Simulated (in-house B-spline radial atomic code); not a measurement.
# Pd¹⁶⁺: RPA and G0W0 on different mean-field starts

Aim: see how far the highest quasi-particle level and the RPA correlation energy of Pd¹⁶⁺ depend on the orbitals that they are built on.

Program: an in-house B-spline radial atomic code, version 1. Level of theory: RPA, second order, AC-SOSEX and G0W0 (contour deformation) on a scalar-relativistic mean field, all electrons; no spin-orbit coupling, Breit or QED terms, no two-electron picture change. These are calculated values, not measurements, unless marked.

## 1. The system

* element: palladium (Z = 46)
* charge: +16
* electrons: 30
* configuration: [Ar] 3d10 4s2
* next ion, run as well: [Ar] 3d10 4s1
* Hamiltonian: scalar-relativistic (spin-free one-electron X2C), finite nucleus
* starts: Hartree-Fock, PBE, PBEsol, CAM-B3LYP, SCAN

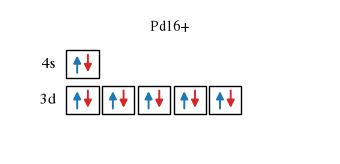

Occupation of the outer shells (arrows by Hund's rule).

## 2. Hartree-Fock start

Settings, as recorded:

```ini
Z = 46
electrons = 30.0
configuration = [Ar] 3d10 4s2
hamiltonian = x2c
method = hf
lmax = 9
rms_radius = 4.5318
spin_polarised = False
box_radius = 4.78
intervals = 64
```

On the command line:

```bash
python run_gw.py task.json out
```

task.json lists these runs, among others, and the program works through them in turn.

Results of the run (chosen fields of its result record, rounded):

```text
status: converged
energies [hartree]:
  mean_field: -4948.239734
  exx_total: -4948.239734
  exchange: -130.4293923
  rpa: -2.2703613
  rpa_summed: -2.2398301
  direct_second_order: -2.4447865
  second_order_exchange: 0.71436933
  sosex: 0.68278875
rpa_by_multipole [hartree]: [-0.497587, -0.874058, -0.37071, -0.238445, -0.121271, -0.0703548, -0.0350929, -0.0195368, -0.00865101, -0.00330371, -0.000709016, -0.000110466]
polarisability [bohr^3: independent particles, RPA]: [0.448076, 0.307893]
gap [hartree]: 2.327052
levels [hartree]:
  - {"name": "4s", "occ": 1, "e": -15.70756, "sx": -1.564855, "vxc": -1.564855, "sc": -0.109786, "z": 0.986597, "qp": -15.81806, "tail": -0.0007148556}
  - {"name": "3d", "occ": 1, "e": -27.41431, "sx": -4.782254, "vxc": -4.782254, "sc": 0.09530184, "z": 0.9868231, "qp": -27.32184, "tail": -0.002831715}
  - {"name": "3p", "occ": 1, "e": -34.90722, "sx": -5.371873, "vxc": -5.371873, "sc": 0.2167751, "z": 0.8957249, "qp": -34.69269, "tail": -0.002244167}
  - {"name": "4p", "occ": 0, "e": -13.38051, "sx": -0.6582887, "vxc": -0.6582887, "sc": -0.07284284, "z": 0.9860631, "qp": -13.4541, "tail": -0.0007449813}
ion_energies [hartree]:
  mean_field: -4932.54046
  exx_total: -4932.54046
  exchange: -129.5546065
  rpa: -2.1653777
  rpa_summed: -2.1354457
  direct_second_order: -2.3143322
  second_order_exchange: 0.68405914
  sosex: 0.65848457
```

Run time: 7.3 s. Hardware: 1 thread, shared host.

In the record, exx_total is the Hartree-Fock functional on the start's orbitals, rpa_summed the RPA energy up to lmax and rpa the same with the tail beyond it, gap the smallest same-spin excitation energy of the start. For a level, e is the start's value, sx and sc the exchange and correlation self-energies, vxc the start's own term, z the quasi-particle weight, and qp = e + sx − vxc + sc + tail. Deeper levels of weight under 0.85 meet poles of the self-energy and are not shown.

Highest level 4s: -427.42 eV in the start, -430.43 eV after G0W0, weight 0.99.

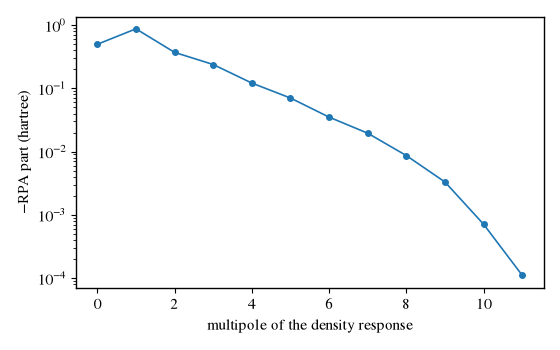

Parts of the RPA correlation energy by multipole, for this run.

## 3. PBE start

Settings: those of step 2 with these lines changed.

```diff
@@ -4,3 +4,3 @@
 hamiltonian = x2c
-method = hf
+method = pbe,pbe
 lmax = 9
```

From the record:

```text
status: converged
energies [hartree]:
  mean_field: -4949.526681
  exx_total: -4948.220907
  exchange: -130.3568213
  rpa: -2.4090274
  rpa_summed: -2.3781877
  direct_second_order: -2.6301021
  second_order_exchange: 0.77087261
  sosex: 0.72687749
rpa_by_multipole [hartree]: [-0.532848, -0.940566, -0.389642, -0.248737, -0.125484, -0.0723839, -0.035788, -0.0198195, -0.00875412, -0.00333952, -0.000714373, -0.000111135]
polarisability [bohr^3: independent particles, RPA]: [0.664159, 0.394486]
gap [hartree]: 1.500585
levels [hartree]:
  - {"name": "4s", "occ": 1, "e": -15.38823, "sx": -1.602742, "vxc": -1.280302, "sc": -0.1270697, "z": 0.9792398, "qp": -15.83848, "tail": -0.0007366516}
  - {"name": "3d", "occ": 1, "e": -26.15773, "sx": -4.780285, "vxc": -3.514912, "sc": 0.1294434, "z": 0.9812891, "qp": -27.2965, "tail": -0.002839168}
  - {"name": "3p", "occ": 1, "e": -33.10356, "sx": -5.356703, "vxc": -3.548754, "sc": 0.2668562, "z": 0.946845, "qp": -34.64704, "tail": -0.002390848}
  - {"name": "3s", "occ": 1, "e": -37.49479, "sx": -5.814662, "vxc": -3.598125, "sc": 0.3205783, "z": 0.8861329, "qp": -39.39284, "tail": -0.002101461}
  - {"name": "4p", "occ": 0, "e": -13.88765, "sx": -0.7003462, "vxc": -1.216002, "sc": -0.08894572, "z": 0.977307, "qp": -13.46172, "tail": -0.0007858315}
ion_energies [hartree]:
  mean_field: -4933.669934
  exx_total: -4932.522992
  exchange: -129.4781903
  rpa: -2.2798771
  rpa_summed: -2.2496564
  direct_second_order: -2.4569683
  second_order_exchange: 0.72823054
  sosex: 0.69607864
```

It took 7.3 s on 1 thread, shared host.

G0W0 moves 4s down by 12.3 eV, to -430.99 eV.

## 4. PBEsol start

Settings: those of step 3 with these lines changed.

```diff
@@ -4,3 +4,3 @@
 hamiltonian = x2c
-method = pbe,pbe
+method = pbesol
 lmax = 9
```

From the record:

```text
status: converged
energies [hartree]:
  mean_field: -4946.99723
  exx_total: -4948.218023
  exchange: -130.320582
  rpa: -2.4098472
  rpa_summed: -2.3790137
  direct_second_order: -2.6313107
  second_order_exchange: 0.77115223
  sosex: 0.72706781
rpa_by_multipole [hartree]: [-0.533401, -0.940815, -0.389699, -0.248739, -0.125476, -0.0723692, -0.0357811, -0.0198158, -0.00875278, -0.00333912, -0.000714161, -0.00011109]
polarisability [bohr^3: independent particles, RPA]: [0.664207, 0.394216]
gap [hartree]: 1.498763
levels [hartree]:
  - {"name": "4s", "occ": 1, "e": -15.38388, "sx": -1.604374, "vxc": -1.276599, "sc": -0.1271081, "z": 0.9792441, "qp": -15.8395, "tail": -0.0007376572}
  - {"name": "3d", "occ": 1, "e": -26.15354, "sx": -4.779909, "vxc": -3.505996, "sc": 0.1296511, "z": 0.9812651, "qp": -27.30064, "tail": -0.002838237}
  - {"name": "3p", "occ": 1, "e": -33.08805, "sx": -5.354599, "vxc": -3.527501, "sc": 0.2673357, "z": 0.9467975, "qp": -34.65021, "tail": -0.002389643}
  - {"name": "3s", "occ": 1, "e": -37.46761, "sx": -5.811153, "vxc": -3.564354, "sc": 0.3214296, "z": 0.8869919, "qp": -39.39507, "tail": -0.002099024}
  - {"name": "4p", "occ": 0, "e": -13.88512, "sx": -0.7019729, "vxc": -1.214879, "sc": -0.08901895, "z": 0.9772749, "qp": -13.46202, "tail": -0.0007873902}
ion_energies [hartree]:
  mean_field: -4931.16049
  exx_total: -4932.520558
  exchange: -129.4442734
  rpa: -2.2804442
  rpa_summed: -2.250228
  direct_second_order: -2.4577488
  second_order_exchange: 0.72840615
  sosex: 0.69621055
```

Wall time 7.1 s (1 thread, shared host).

The 4s level moves from -418.62 to -431.01 eV (weight 0.98).

## 5. CAM-B3LYP start

Settings: those of step 4 with these lines changed.

```diff
@@ -4,3 +4,3 @@
 hamiltonian = x2c
-method = pbesol
+method = camb3lyp
 lmax = 9
```

From the record:

```text
status: converged
energies [hartree]:
  mean_field: -4950.188593
  exx_total: -4948.225414
  exchange: -130.3732945
  rpa: -2.3687809
  rpa_summed: -2.3380258
  direct_second_order: -2.5726334
  second_order_exchange: 0.75131949
  sosex: 0.71274576
rpa_by_multipole [hartree]: [-0.524617, -0.918362, -0.38449, -0.246064, -0.12441, -0.0718521, -0.035607, -0.0197448, -0.00872691, -0.00332997, -0.000712764, -0.000110902]
polarisability [bohr^3: independent particles, RPA]: [0.556944, 0.354024]
gap [hartree]: 1.817757
levels [hartree]:
  - {"name": "4s", "occ": 1, "e": -15.554, "sx": -1.596039, "vxc": -1.439921, "sc": -0.1208709, "z": 0.9823547, "qp": -15.83172, "tail": -0.0007337261}
  - {"name": "3d", "occ": 1, "e": -26.49273, "sx": -4.780766, "vxc": -3.852169, "sc": 0.1189497, "z": 0.9833968, "qp": -27.30522, "tail": -0.002837728}
  - {"name": "3p", "occ": 1, "e": -33.53805, "sx": -5.358709, "vxc": -3.986369, "sc": 0.2179952, "z": 0.858736, "qp": -34.69456, "tail": -0.002162368}
  - {"name": "4p", "occ": 0, "e": -13.73624, "sx": -0.6922721, "vxc": -1.053394, "sc": -0.08380174, "z": 0.9811674, "qp": -13.4597, "tail": -0.0007780003}
ion_energies [hartree]:
  mean_field: -4934.340381
  exx_total: -4932.527105
  exchange: -129.4956972
  rpa: -2.249898
  rpa_summed: -2.2197573
  direct_second_order: -2.4186967
  second_order_exchange: 0.71454967
  sosex: 0.68483697
```

Wall time 8.3 s (1 thread, shared host).

Highest level 4s: -423.25 eV in the start, -430.80 eV after G0W0, weight 0.98.

## 6. SCAN start

Settings: those of step 5 with these lines changed.

```diff
@@ -4,3 +4,3 @@
 hamiltonian = x2c
-method = camb3lyp
+method = scan,scan
 lmax = 9
```

From the record:

```text
status: converged
energies [hartree]:
  mean_field: -4950.245951
  exx_total: -4948.227128
  exchange: -130.3934971
  rpa: -2.3843495
  rpa_summed: -2.3538548
  direct_second_order: -2.5990627
  second_order_exchange: 0.76162194
  sosex: 0.7190873
rpa_by_multipole [hartree]: [-0.526437, -0.931896, -0.38576, -0.246202, -0.124167, -0.0716159, -0.0353994, -0.0196014, -0.00865892, -0.00330123, -0.000706739, -0.000109845]
polarisability [bohr^3: independent particles, RPA]: [0.646189, 0.387481]
gap [hartree]: 1.545843
levels [hartree]:
  - {"name": "4s", "occ": 1, "e": -15.40205, "sx": -1.593499, "vxc": -1.286068, "sc": -0.1257183, "z": 0.979928, "qp": -15.83592, "tail": -0.000719966}
  - {"name": "3d", "occ": 1, "e": -26.26999, "sx": -4.780322, "vxc": -3.632332, "sc": 0.1239805, "z": 0.982441, "qp": -27.29681, "tail": -0.002809928}
  - {"name": "3s", "occ": 1, "e": -37.87217, "sx": -5.82748, "vxc": -3.989912, "sc": 0.3259881, "z": 0.9304833, "qp": -39.38592, "tail": -0.002169815}
  - {"name": "4p", "occ": 0, "e": -13.8562, "sx": -0.697409, "vxc": -1.18224, "sc": -0.08620911, "z": 0.9784905, "qp": -13.45835, "tail": -0.0007710422}
ion_energies [hartree]:
  mean_field: -4934.455353
  exx_total: -4932.529295
  exchange: -129.5225068
  rpa: -2.2571148
  rpa_summed: -2.2272252
  direct_second_order: -2.4294125
  second_order_exchange: 0.71990379
  sosex: 0.68873955
```

It took 6.3 s on 1 thread, shared host.

G0W0 moves 4s down by 11.8 eV, to -430.92 eV.

## 7. All runs in one table

```
       start  level  mean field (eV)  G0W0 (eV)  weight  RPA (hartree)  RPA+SOSEX (hartree)  α, direct RPA (bohr³)   time  miss (eV)
Hartree-Fock     4s          -427.42    -430.43   0.987       -2.27036             -1.58757                 0.3079  7.3 s      +3.43
         PBE     4s          -418.74    -430.99   0.979       -2.40903             -1.68215                 0.3945  7.3 s      +3.99
      PBEsol     4s          -418.62    -431.01   0.979       -2.40985             -1.68278                 0.3942  7.1 s      +4.01
   CAM-B3LYP     4s          -423.25    -430.80   0.982       -2.36878             -1.65604                 0.3540  8.3 s      +3.80
        SCAN     4s          -419.11    -430.92   0.980       -2.38435             -1.66526                 0.3875  6.3 s      +3.92
```

The miss is the G0W0 removal energy (the level with its sign changed) less the tabulated theoretical ionisation energy, 427.00 ± 3 eV. Times are single runs on a shared host.

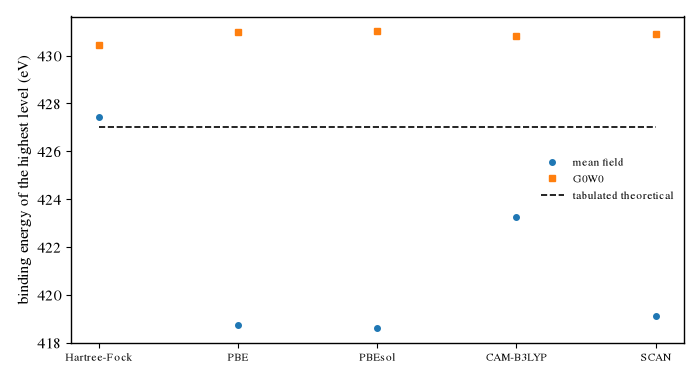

Binding energy of the highest occupied level, before and after G0W0, with the tabulated theoretical ionisation energy dashed.

Removal energy from total energies of the two species (eV):

```
       start  mean field  HF functional    RPA  RPA+SOSEX  second order
Hartree-Fock       427.2          427.2  430.1      429.4         429.9
         PBE       431.5          427.2  430.7      429.8         430.7
      PBEsol       430.9          427.1  430.7      429.8         430.7
   CAM-B3LYP       431.3          427.2  430.4      429.6         430.4
        SCAN       429.7          427.2  430.6      429.8         430.6
```

## 8. Outcome

| quantity | value |
| --- | --- |
| highest level, mean field (range over the runs) | -427.42 to -418.62 eV |
| highest level, G0W0 (range over the runs) | -431.01 to -430.43 eV |
| RPA correlation energy | -2.410 to -2.270 hartree |
| RPA+SOSEX | -1.6828 to -1.5876 hartree |
| tabulated theoretical ionisation energy (4s shell) | 427.00 ± 3 eV (NIST Atomic Spectra Database, ionization energies) |
| G0W0 removal energy less that value | +3.43 to +4.01 eV |

**Reading.** G0W0 turns a spread of 8.81 eV among the starts into one of 0.58 eV, 6.6 % of it. Starts without exact exchange bind the level too weakly, through self-interaction, and G0W0 pulls it down by 12 eV. The RPA energy is largest in size on PBEsol and smallest on Hartree-Fock, 5.8 % apart; over the runs it loosely follows the gap of the start, as smaller excitation energies give more correlation. The tabulated theoretical ionisation energy is 427.00 ± 3 eV. G0W0 is off by about +3.92 eV (+0.92 %) in every run shown, whatever the start. The tabulated value's own uncertainty covers most of the miss, so the miss is not established. Read as a removal energy, the bare PBE level is off by -8.26 eV (-1.9 %) and the nearest bare level, Hartree-Fock's, by +0.424 eV. As differences of total energies the mean miss over the starts is 3.1 eV for mean field, 3.5 eV for RPA, 2.7 eV for RPA+SOSEX. The reference's uncertainty exceeds the spread between them.
